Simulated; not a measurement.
# Pt interstitial in Rb₂PtF₆: how the atoms around it move

A Pt interstitial in Rb₂PtF₆, a crystal with space group P3̄m1: charge state +4, in a supercell of 55 atoms whose total spin moment was set to 2 μB. The atoms were relaxed with PBEsol.

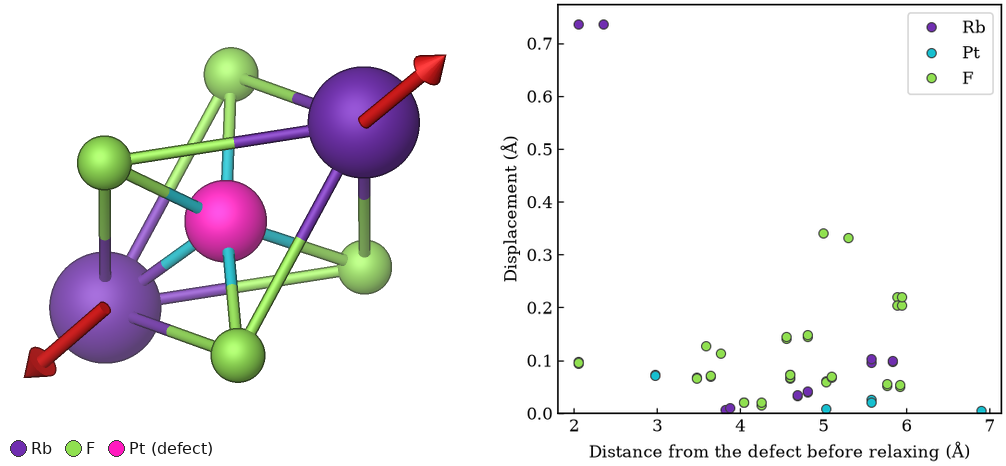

Left: the surroundings of the defect before relaxing, with arrows 2 times as long as the displacements. Right: how far each other atom moves.

The nearest neighbours of the Pt atom are one Rb and four F. Some of them move toward it and others away: Rb from 2.05 Å to 2.93 Å; F from 2.06 Å to 1.99 Å. One Rb and two Pt from farther out come as near as that, 2.93–3.05 Å away. Pt itself leaves the site's centre by 0.15 Å. The largest displacement of another atom is 0.74 Å; beyond 4.8 Å, half the shortest distance between a defect and its periodic image, no atom moves by more than 0.35 Å.

Measured cost: 9.4 min on 4 threads of Arm Neoverse V1, shared host (relaxation of atoms, PBEsol, spin-polarised, Rb12Pt7F36, 55 atoms, charge +4, k-mesh 1×1×1, cutoff 420 eV).
